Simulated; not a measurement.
Molecular dynamics, with input and output: CH₅GeSSb (part 1 of 3)

The run: molecular dynamics of CH₅GeSSb, SMILES [GeH3][Sb]1[CH2][S]1. Method and program: RKS r2SCAN-rvv10/def2-SVP.

The geometry comes from this level: PBE0-D4/def2-TZVP.

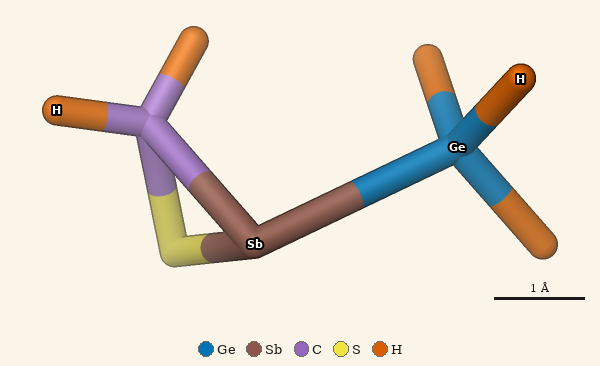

**Figure 1.** The input geometry (stick view, seen at a tilt). Sticks mark near contacts.

**The input**
```yaml
crystal:
  periodic: [false, false, false]
  atoms:
    - {symbol: Ge, position_ang: [-0.682699, 0.933867, -1.205458]}
    - {symbol: Sb, position_ang: [1.357469, -0.652085, -0.711963]}
    - {symbol: C, position_ang: [0.837832, -0.804383, 1.390506]}
    - {symbol: S, position_ang: [0.009399, -2.169310, 0.587771]}
    - {symbol: H, position_ang: [-1.508253, 0.389958, -2.383618]}
    - {symbol: H, position_ang: [-1.562412, 0.982613, 0.055457]}
    - {symbol: H, position_ang: [-0.223921, 2.362537, -1.563055]}
    - {symbol: H, position_ang: [0.195038, -0.018245, 1.774220]}
    - {symbol: H, position_ang: [1.665949, -1.071252, 2.039039]}
basis:
  gaussian: {orbitals: def2-SVP}
hamiltonian: {xc: {name: r2SCAN}, dispersion: rvv10}
md: {timestep: 0.5 fs, n_steps: 50, ensemble: nve, temperature: 1500, initial_velocities: maxwell_boltzmann, seed: 201}
```

Run on 4 threads of Arm Neoverse V2, 23 GiB of memory available, shared host.

Run as:
```bash
dft run in.yaml --threads 4 --pin off --events-out ev --progress --plain --max-ram 10444MiB
```

**What the program printed**
```
Functional definition: r2SCAN+rVV10
  name "r2SCAN+rVV10"
  cite "Furness, Kaplan, Ning, Perdew & Sun, J. Phys. Chem. Lett. 11, 8208 (2020) doi:10.1021/acs.jpclett.0c02405"
  cite "Furness, Kaplan, Ning, Perdew & Sun, J. Phys. Chem. Lett. 11, 9248 (2020) doi:10.1021/acs.jpclett.0c03077"
  cite "Vydrov & Van Voorhis, J. Chem. Phys. 133, 244103 (2010) doi:10.1063/1.3521275"
  cite "Sabatini, Gorni & de Gironcoli, Phys. Rev. B 87, 041108(R) (2013) doi:10.1103/PhysRevB.87.041108"
  cite "Ning et al., Phys. Rev. B 106, 075422 (2022) doi:10.1103/PhysRevB.106.075422"
  parent "r2scan"
  parameter k0 = 0.174
  parameter k1 = 0.065
  parameter a1 = 4.9479
  exchange = r2scan_x(k0 = k0, k1 = k1, a1 = a1)
  correlation = r2scan_c + rvv10(11.95, 0.0093)
1320 factors; their error is unknown
mean field evaluation 1: about -74990.0836 eV, gradient 4.8e1 eV
mean field evaluation 2: about -74972.1337 eV, gradient 8.3e1 eV
mean field evaluation 4: about -74995.9260 eV, gradient 7.9e0 eV
mean field evaluation 8: about -74996.1528 eV, gradient 1.2e-1 eV
mean field evaluation 16: about -74996.0901 eV, gradient 2.0e-4 eV
mean field -74996.09007408 eV, -2756.0554760469 hartree, gradient 5.0e-5 eV, S^2 0.000000; 0 other end points of the search recorded, 0 dependent functions left out
the calculation of the forces begins
reference -74996.09008415 eV, -2756.0554764167 hartree; 41, 41 occupied and 74, 74 virtual orbitals, 1320 factors
md step     0: t =     0.00 fs  T =  1500.0 K  F+E_penalty+E_count = -74996.09007408 eV  E_kin = 1.357230 eV  conserved = -74994.73284409 eV  (29 SCF iters)
these checks for a lower state are left out or cut short: starts, cluster_reference, orbital_swaps, neighbouring_geometries, increment
1320 factors; their error is unknown
mean field -74996.07989350 eV, -2756.0551019172 hartree, gradient 1.6e-5 eV, S^2 0.000000; 0 other end points of the search recorded, 0 dependent functions left out
the calculation of the forces begins
reference -74996.07990356 eV, -2756.0551022870 hartree; 41, 41 occupied and 74, 74 virtual orbitals, 1320 factors
md step     1: t =     0.50 fs  T =  1488.8 K  F+E_penalty+E_count = -74996.07989350 eV  E_kin = 1.347076 eV  conserved = -74994.73281733 eV  (32 SCF iters)
[... from here on the SCF iterations and repeated set-up lines of each step are left out, up to the last step ...]
md step     2: t =     1.00 fs  T =  1453.3 K  F+E_penalty+E_count = -74996.04751288 eV  E_kin = 1.314993 eV  conserved = -74994.73251955 eV  (33 SCF iters)
md step     3: t =     1.50 fs  T =  1398.9 K  F+E_penalty+E_count = -74995.99782413 eV  E_kin = 1.265786 eV  conserved = -74994.73203844 eV  (32 SCF iters)
md step     4: t =     2.00 fs  T =  1334.0 K  F+E_penalty+E_count = -74995.93852596 eV  E_kin = 1.207020 eV  conserved = -74994.73150625 eV  (31 SCF iters)
md step     5: t =     2.50 fs  T =  1267.7 K  F+E_penalty+E_count = -74995.87807199 eV  E_kin = 1.147020 eV  conserved = -74994.73105154 eV  (31 SCF iters)
md step     6: t =     3.00 fs  T =  1207.9 K  F+E_penalty+E_count = -74995.82367673 eV  E_kin = 1.092914 eV  conserved = -74994.73076233 eV  (31 SCF iters)
md step     7: t =     3.50 fs  T =  1159.6 K  F+E_penalty+E_count = -74995.77992165 eV  E_kin = 1.049244 eV  conserved = -74994.73067767 eV  (31 SCF iters)
md step     8: t =     4.00 fs  T =  1124.4 K  F+E_penalty+E_count = -74995.74813942 eV  E_kin = 1.017349 eV  conserved = -74994.73078999 eV  (32 SCF iters)
md step     9: t =     4.50 fs  T =  1100.2 K  F+E_penalty+E_count = -74995.72653397 eV  E_kin = 0.995480 eV  conserved = -74994.73105424 eV  (32 SCF iters)
md step    10: t =     5.00 fs  T =  1082.5 K  F+E_penalty+E_count = -74995.71089350 eV  E_kin = 0.979495 eV  conserved = -74994.73139871 eV  (32 SCF iters)
md step    11: t =     5.50 fs  T =  1065.4 K  F+E_penalty+E_count = -74995.69571841 eV  E_kin = 0.963978 eV  conserved = -74994.73174038 eV  (32 SCF iters)
md step    12: t =     6.00 fs  T =  1042.8 K  F+E_penalty+E_count = -74995.67554781 eV  E_kin = 0.943552 eV  conserved = -74994.73199607 eV  (32 SCF iters)
md step    13: t =     6.50 fs  T =  1010.3 K  F+E_penalty+E_count = -74995.64627412 eV  E_kin = 0.914176 eV  conserved = -74994.73209800 eV  (32 SCF iters)
md step    14: t =     7.00 fs  T =   966.2 K  F+E_penalty+E_count = -74995.60620941 eV  E_kin = 0.874199 eV  conserved = -74994.73201072 eV  (32 SCF iters)
md step    15: t =     7.50 fs  T =   911.7 K  F+E_penalty+E_count = -74995.55663019 eV  E_kin = 0.824880 eV  conserved = -74994.73175001 eV  (32 SCF iters)
md step    16: t =     8.00 fs  T =   851.1 K  F+E_penalty+E_count = -74995.50150083 eV  E_kin = 0.770105 eV  conserved = -74994.73139592 eV  (32 SCF iters)
md step    17: t =     8.50 fs  T =   790.4 K  F+E_penalty+E_count = -74995.44622373 eV  E_kin = 0.715152 eV  conserved = -74994.73107187 eV  (32 SCF iters)
md step    18: t =     9.00 fs  T =   734.8 K  F+E_penalty+E_count = -74995.39574567 eV  E_kin = 0.664856 eV  conserved = -74994.73088993 eV  (30 SCF iters)
md step    19: t =     9.50 fs  T =   687.4 K  F+E_penalty+E_count = -74995.35289197 eV  E_kin = 0.622015 eV  conserved = -74994.73087720 eV  (33 SCF iters)
md step    20: t =    10.00 fs  T =   648.7 K  F+E_penalty+E_count = -74995.31793642 eV  E_kin = 0.586974 eV  conserved = -74994.73096284 eV  (33 SCF iters)
md step    21: t =    10.50 fs  T =   617.4 K  F+E_penalty+E_count = -74995.28966000 eV  E_kin = 0.558634 eV  conserved = -74994.73102650 eV  (32 SCF iters)
md step    22: t =    11.00 fs  T =   592.5 K  F+E_penalty+E_count = -74995.26713387 eV  E_kin = 0.536148 eV  conserved = -74994.73098589 eV  (32 SCF iters)
md step    23: t =    11.50 fs  T =   574.8 K  F+E_penalty+E_count = -74995.25094053 eV  E_kin = 0.520089 eV  conserved = -74994.73085109 eV  (33 SCF iters)
md step    24: t =    12.00 fs  T =   566.2 K  F+E_penalty+E_count = -74995.24303725 eV  E_kin = 0.512327 eV  conserved = -74994.73071042 eV  (32 SCF iters)
md step    25: t =    12.50 fs  T =   569.0 K  F+E_penalty+E_count = -74995.24547251 eV  E_kin = 0.514811 eV  conserved = -74994.73066173 eV  (32 SCF iters)
md step    26: t =    13.00 fs  T =   583.7 K  F+E_penalty+E_count = -74995.25891540 eV  E_kin = 0.528160 eV  conserved = -74994.73075514 eV  (32 SCF iters)
md step    27: t =    13.50 fs  T =   608.9 K  F+E_penalty+E_count = -74995.28189858 eV  E_kin = 0.550927 eV  conserved = -74994.73097128 eV  (32 SCF iters)
md step    28: t =    14.00 fs  T =   640.8 K  F+E_penalty+E_count = -74995.31107960 eV  E_kin = 0.579830 eV  conserved = -74994.73124939 eV  (33 SCF iters)
md step    29: t =    14.50 fs  T =   674.8 K  F+E_penalty+E_count = -74995.34213597 eV  E_kin = 0.610608 eV  conserved = -74994.73152777 eV  (33 SCF iters)
md step    30: t =    15.00 fs  T =   706.2 K  F+E_penalty+E_count = -74995.37071784 eV  E_kin = 0.638953 eV  conserved = -74994.73176480 eV  (33 SCF iters)
md step    31: t =    15.50 fs  T =   730.8 K  F+E_penalty+E_count = -74995.39313991 eV  E_kin = 0.661205 eV  conserved = -74994.73193513 eV  (33 SCF iters)
md step    32: t =    16.00 fs  T =   745.8 K  F+E_penalty+E_count = -74995.40680777 eV  E_kin = 0.674790 eV  conserved = -74994.73201803 eV  (32 SCF iters)
md step    33: t =    16.50 fs  T =   749.9 K  F+E_penalty+E_count = -74995.41055030 eV  E_kin = 0.678561 eV  conserved = -74994.73198960 eV  (32 SCF iters)
md step    34: t =    17.00 fs  T =   743.9 K  F+E_penalty+E_count = -74995.40497054 eV  E_kin = 0.673140 eV  conserved = -74994.73183049 eV  (33 SCF iters)
md step    35: t =    17.50 fs  T =   730.7 K  F+E_penalty+E_count = -74995.39268266 eV  E_kin = 0.661134 eV  conserved = -74994.73154873 eV  (32 SCF iters)
md step    36: t =    18.00 fs  T =   715.0 K  F+E_penalty+E_count = -74995.37812017 eV  E_kin = 0.646919 eV  conserved = -74994.73120116 eV  (33 SCF iters)
md step    37: t =    18.50 fs  T =   702.6 K  F+E_penalty+E_count = -74995.36662248 eV  E_kin = 0.635727 eV  conserved = -74994.73089513 eV  (30 SCF iters)
md step    38: t =    19.00 fs  T =   698.6 K  F+E_penalty+E_count = -74995.36281429 eV  E_kin = 0.632064 eV  conserved = -74994.73075068 eV  (32 SCF iters)
md step    39: t =    19.50 fs  T =   705.1 K  F+E_penalty+E_count = -74995.36883205 eV  E_kin = 0.637991 eV  conserved = -74994.73084121 eV  (31 SCF iters)
md step    40: t =    20.00 fs  T =   720.8 K  F+E_penalty+E_count = -74995.38329736 eV  E_kin = 0.652158 eV  conserved = -74994.73113942 eV  (32 SCF iters)
md step    41: t =    20.50 fs  T =   740.7 K  F+E_penalty+E_count = -74995.40176729 eV  E_kin = 0.670245 eV  conserved = -74994.73152203 eV  (32 SCF iters)
md step    42: t =    21.00 fs  T =   759.0 K  F+E_penalty+E_count = -74995.41857698 eV  E_kin = 0.686742 eV  conserved = -74994.73183466 eV  (32 SCF iters)
md step    43: t =    21.50 fs  T =   770.5 K  F+E_penalty+E_count = -74995.42910544 eV  E_kin = 0.697125 eV  conserved = -74994.73198075 eV  (33 SCF iters)
md step    44: t =    22.00 fs  T =   772.8 K  F+E_penalty+E_count = -74995.43119946 eV  E_kin = 0.699235 eV  conserved = -74994.73196467 eV  (32 SCF iters)
md step    45: t =    22.50 fs  T =   766.1 K  F+E_penalty+E_count = -74995.42509190 eV  E_kin = 0.693221 eV  conserved = -74994.73187137 eV  (32 SCF iters)
md step    46: t =    23.00 fs  T =   751.9 K  F+E_penalty+E_count = -74995.41216319 eV  E_kin = 0.680376 eV  conserved = -74994.73178751 eV  (33 SCF iters)
md step    47: t =    23.50 fs  T =   731.5 K  F+E_penalty+E_count = -74995.39365526 eV  E_kin = 0.661913 eV  conserved = -74994.73174217 eV  (33 SCF iters)
md step    48: t =    24.00 fs  T =   705.7 K  F+E_penalty+E_count = -74995.37022699 eV  E_kin = 0.638524 eV  conserved = -74994.73170275 eV  (33 SCF iters)
md step    49: t =    24.50 fs  T =   675.0 K  F+E_penalty+E_count = -74995.34241645 eV  E_kin = 0.610797 eV  conserved = -74994.73161929 eV  (32 SCF iters)
these checks for a lower state are left out or cut short: starts, cluster_reference, orbital_swaps, neighbouring_geometries, increment
1320 factors; their error is unknown
mean field -74995.31138343 eV, -2756.0268596931 hartree, gradient 1.6e-5 eV, S^2 0.000000; 0 other end points of the search recorded, 0 dependent functions left out
the calculation of the forces begins
reference -74995.31139352 eV, -2756.0268600642 hartree; 41, 41 occupied and 74, 74 virtual orbitals, 1320 factors
1320 factors; their error is unknown
mean field evaluation 416: about -74995.3114 eV, gradient 3.5e-2 eV
mean field -74995.31138343 eV, -2756.0268596931 hartree, gradient 1.6e-5 eV, S^2 0.000000; 1 other end points of the search recorded, 0 dependent functions left out
the calculation of the forces begins
reference -74995.31139352 eV, -2756.0268600642 hartree; 41, 41 occupied and 74, 74 virtual orbitals, 1320 factors
md step    50: t =    25.00 fs  T =   640.9 K  F+E_penalty+E_count = -74995.31138343 eV  E_kin = 0.579912 eV  conserved = -74994.73147113 eV  (31 SCF iters)
```

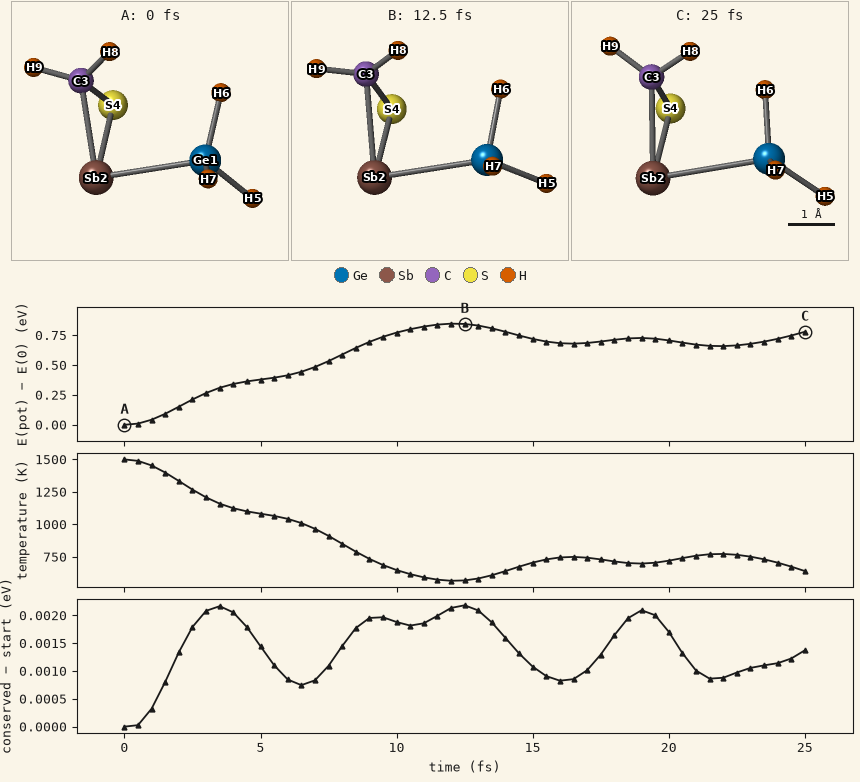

**Figure 2.** Frames of the molecular dynamics (ball-and-stick, seen at a tilt) above the curves, on which the letters mark them. The trajectory kept here has 51 frames over 25 fs. The temperature starts at 1500 K, ranges from 566 to 1500 K and averages 705 K over the second half. The potential energy ends 0.779 eV above its first value. The conserved quantity stays within 0.0022 eV. After an unweighted best fit of the last frame on the first, the root-mean-square displacement is 0.28 Å, and H6 has moved furthest (0.53 Å).

```
Total energy: -74995.31139352 eV, -2756.0268600642 hartree
Atom 0 at    -0.765536     1.010628    -1.194282 Å, force     0.672231     0.338364    -0.503189 eV/Å
Atom 1 at     1.407329    -0.733787    -0.706993 Å, force     0.803549     2.546248    -0.916712 eV/Å
Atom 2 at     0.651738    -0.581670     1.381767 Å, force     0.351274    -1.524908     1.034202 eV/Å
Atom 3 at     0.109302    -2.135138     0.533364 Å, force    -1.693321    -1.378535     1.446160 eV/Å
Atom 4 at    -1.722086     0.707859    -2.424014 Å, force     0.310113    -0.126366     0.753472 eV/Å
Atom 5 at    -1.301713     0.789532     0.248138 Å, force    -0.486964     0.211375    -0.534943 eV/Å
Atom 6 at    -0.409446     2.567392    -1.425708 Å, force    -0.084833    -0.944329     0.296765 eV/Å
Atom 7 at    -0.215885     0.046973     1.614596 Å, force     0.132227     0.307577    -0.248219 eV/Å
Atom 8 at     1.201391    -0.868581     2.338064 Å, force    -0.004276     0.570575    -1.327538 eV/Å
Dipole moment:     0.208348     0.118017    -0.039234 e Å
```

**Trajectory as extended XYZ (Å, eV, eV/Å), 51 frames, from step=0 to step=50**
```
9
Properties=species:S:1:pos:R:3:forces:R:3 step=0 time_fs=0.0 energy=-74996.09007 temperature=1500.0
Ge   -0.6827    0.9339   -1.2055   -0.0284   0.0210   0.0059
Sb    1.3575   -0.6521   -0.7120    0.4723   0.3366  -0.6495
C     0.8378   -0.8044    1.3905   -0.0214  -0.0030   0.0310
S     0.0094   -2.1693    0.5878   -0.4856  -0.6136   0.1454
H    -1.5083    0.3900   -2.3836   -0.0035   0.0070   0.0115
H    -1.5624    0.9826    0.0555   -0.0039   0.0043  -0.0146
H    -0.2239    2.3625   -1.5631   -0.0164   0.0031  -0.0042
H     0.1950   -0.0182    1.7742   -0.2410   0.3255   0.1908
H     1.6659   -1.0713    2.0390    0.3279  -0.0808   0.2835
9
Properties=species:S:1:pos:R:3:forces:R:3 step=1 time_fs=0.5 energy=-74996.07989 temperature=1488.8
Ge   -0.6842    0.9358   -1.2056    0.0248  -0.2280   0.1395
Sb    1.3582   -0.6545   -0.7114    0.4566   0.4308  -0.6667
C     0.8312   -0.7974    1.3955    0.5100  -0.3235   0.0165
S     0.0128   -2.1677    0.5832   -0.4723  -0.5778   0.3006
H    -1.5249    0.3968   -2.3596   -0.0756  -0.0593  -0.1809
H    -1.5641    0.9800    0.0446   -0.0630  -0.0004   0.1449
H    -0.2370    2.3517   -1.5432    0.0920   0.3049  -0.1078
H     0.1978   -0.0101    1.7713   -0.4370   0.4974   0.2818
H     1.6849   -1.0472    2.0372   -0.0355  -0.0441   0.0721
9
Properties=species:S:1:pos:R:3:forces:R:3 step=2 time_fs=1.0 energy=-74996.04751 temperature=1453.3
Ge   -0.6857    0.9377   -1.2058    0.0790  -0.4910   0.2642
Sb    1.3589   -0.6570   -0.7108    0.4427   0.5256  -0.6857
C     0.8247   -0.7904    1.4006    1.0062  -0.5914   0.0150
S     0.0162   -2.1662    0.5787   -0.4618  -0.5418   0.4548
H    -1.5417    0.4035   -2.3360   -0.1499  -0.1235  -0.3677
H    -1.5659    0.9774    0.0340   -0.1225  -0.0063   0.3051
H    -0.2498    2.3416   -1.5237    0.2017   0.6197  -0.2082
H     0.1996   -0.0008    1.7690   -0.5940   0.6283   0.3487
H     1.7038   -1.0234    2.0354   -0.4015  -0.0195  -0.1262
9
Properties=species:S:1:pos:R:3:forces:R:3 step=3 time_fs=1.5 energy=-74995.99782 temperature=1398.9
Ge   -0.6871    0.9395   -1.2060    0.1301  -0.7539   0.3733
Sb    1.3597   -0.6594   -0.7103    0.4308   0.6204  -0.7064
C     0.8183   -0.7836    1.4056    1.4188  -0.7754   0.0184
S     0.0195   -2.1647    0.5742   -0.4543  -0.5067   0.6071
H    -1.5589    0.4100   -2.3133   -0.2200  -0.1811  -0.5399
H    -1.5681    0.9747    0.0242   -0.1781  -0.0132   0.4589
H    -0.2622    2.3329   -1.5046    0.3062   0.9291  -0.3008
H     0.1999    0.0101    1.7676   -0.6940   0.6941   0.3816
H     1.7218   -0.9995    2.0334   -0.7395  -0.0133  -0.2923
9
Properties=species:S:1:pos:R:3:forces:R:3 step=4 time_fs=2.0 energy=-74995.93853 temperature=1334.0
Ge   -0.6886    0.9414   -1.2061    0.1737  -0.9985   0.4610
Sb    1.3604   -0.6618   -0.7098    0.4211   0.7150  -0.7287
C     0.8123   -0.7770    1.4107    1.7154  -0.8561   0.0223
S     0.0228   -2.1632    0.5698   -0.4497  -0.4731   0.7567
H    -1.5767    0.4160   -2.2919   -0.2789  -0.2276  -0.6890
H    -1.5706    0.9720    0.0155   -0.2254  -0.0210   0.5988
H    -0.2738    2.3265   -1.4863    0.3980   1.2100  -0.3803
H     0.1985    0.0226    1.7671   -0.7262   0.6786   0.3748
H     1.7379   -0.9757    2.0307   -1.0279  -0.0272  -0.4156
```

The run behind this (9 atoms in its input) took 4 min of wall time on 4 threads of Arm Neoverse V2. The machine was shared with other jobs. The program was a development build.
